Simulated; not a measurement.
# CrTlSe₂: which moments are parallel?

CrTlSe₂ (space group R3̄m, No. 166). Collinear spins, PBEsol+U. Red arrows stand for moments up, blue ones for moments down; the arrows' direction in space is only a way to draw them. Other atoms are drawn small. Thin lines mark a cell that repeats in the calculation.

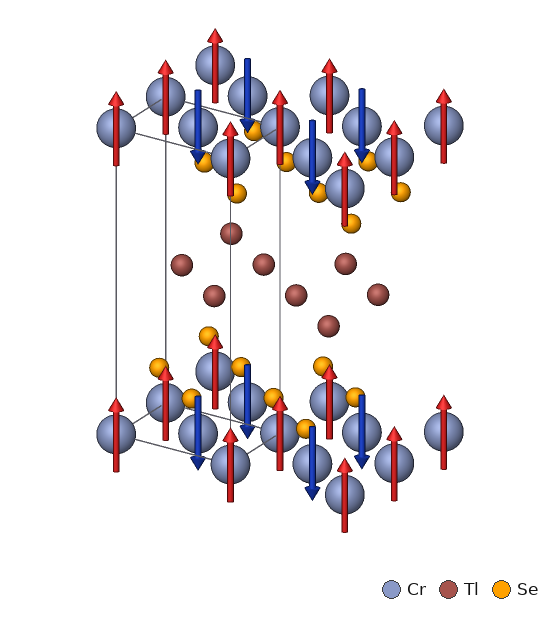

The Cr atoms carry 3.00 μB each, as the program attributes them to the atoms. Counted once each, as many moments point up as down, so the order is antiferromagnetic; the picture shows some atoms more than once. Seen from any one Cr atom, of the 6 Cr at 3.59 Å, 2 are parallel and 4 antiparallel; of the 6 Cr at 6.22 Å, 2 are parallel and 4 antiparallel. Whether this order is the lowest in energy takes runs of other orders to tell.

Run time: 78 s on 4 threads of Arm Neoverse V1, shared host (SCF, PBEsol+U, spin-polarised, TlCrSe2, 8 atoms, k-mesh 10×10×5, cutoff 420 eV).
